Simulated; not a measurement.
**HoBi: density, localisation and related maps**

The calculation's input:

```
crystal:
  lattice:
    - [0.0, 3.0931000414, 3.0931000414]
    - [3.0931000414, 0.0, 3.0931000414]
    - [3.0931000414, 3.0931000414, 0.0]
  atoms:
    - { symbol: Bi, position: [0.5, 0.5, 0.5] }
    - { symbol: Ho, position: [0.0, 0.0, 0.0], spin: 4.0 }
hamiltonian:
  xc: pbesol
  pseudopotentials: { kind: paw }
magnetization:
  spin_polarized: true
kpoints:
  mp_grid: { grid: [7, 7, 7] }
scf:
  occupations: { method: fermi_dirac, width: 0.05 }
output:
  forces: true
  stress: true
  eigenvalues: true
  write_density: true
  write_potential: true
  elf: true
  volumetric_format: npy
```

Command:

```sh
dft run input.yaml --threads 2 --pin off --max-ram 5632MiB --backend cpu --events-out ev --progress --plain --runs-dir out
```

Below, planes, directions and counts refer to the conventional cell (a = 6.19 Å, b = 6.19 Å, c = 6.19 Å, α = 90.00°, β = 90.00°, γ = 90.00°).

Space group Fm-3m; computed pressure about 2 GPa in this cell; the SCF solution may not be the lowest one; no Hubbard U on the f states and no spin–orbit coupling; the program warned that a lower state may break the symmetry and an open shell was started evenly filled; spin-polarised.

These are results of Kohn-Sham DFT of a periodic cell, PBEsol, built-in PAW, not measurements.

In a PAW calculation such maps are meaningful between the atoms, not at the nuclei.

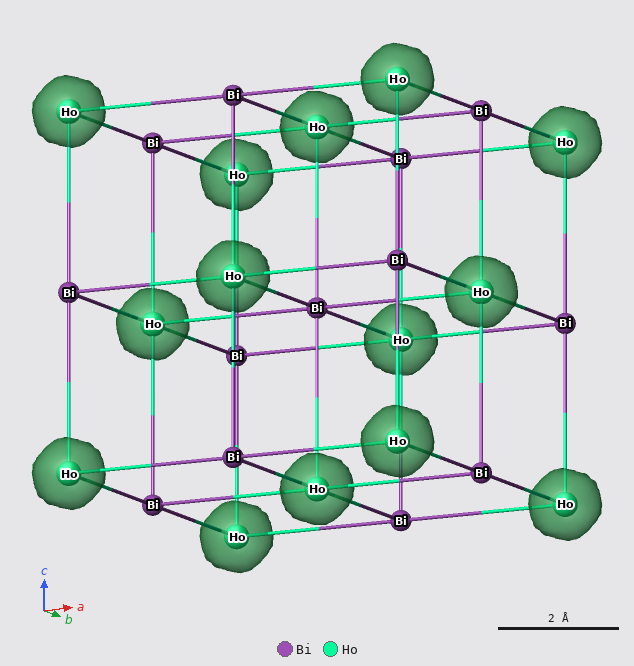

Figure 1. Isosurface of the spin density (up minus down) at +1 e/Å³ (green), seen at an oblique angle. Sticks mark near contacts.

Which atoms carry the moments, and with what signs?

Answer. The spin density sits on Ho: +3.7 μB (×4) in one cell of 8 atoms: parallel moments, as they must be, since the calculation's own cell holds one magnetic site. The cell of the calculation (2 atoms) carries 3.7 μB of net spin moment.

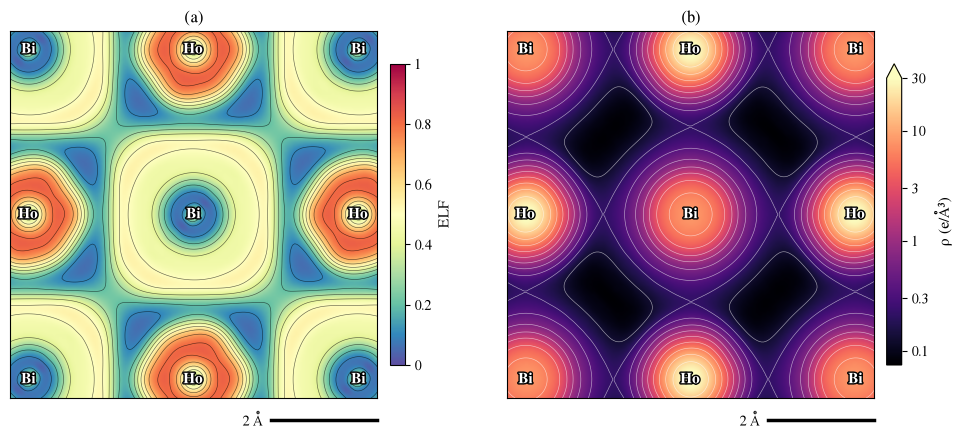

Figure 2. (a) electron localisation function; (b) valence pseudo-density on the (010) plane of the conventional cell.

Read the bonding off the picture.

Answer.
- The section cuts through Bi and Ho sites.
- Ho–Bi (3.09 Å): ρ is about 0.23 e/Å³ halfway; the ELF peaks at about 0.50 in the valence shell of Bi, 1.3 Å from its nucleus, and drops to about 0.15 between the two atoms: no shared electron pair shows on this line.
- Between the atoms the lowest density in this plane is 0.07 e/Å³.
- The features right at Ho lie inside the PAW spheres, where the map follows smoothed inner orbitals and isn't to be read closely.

Time and hardware: the PBEsol single point behind this (2 atoms in its input) took 29 s (wall time) on 2 threads of Arm Neoverse V2, with a peak memory of 0.4 GiB. The host was shared, so the time is rough. The program was a development build.
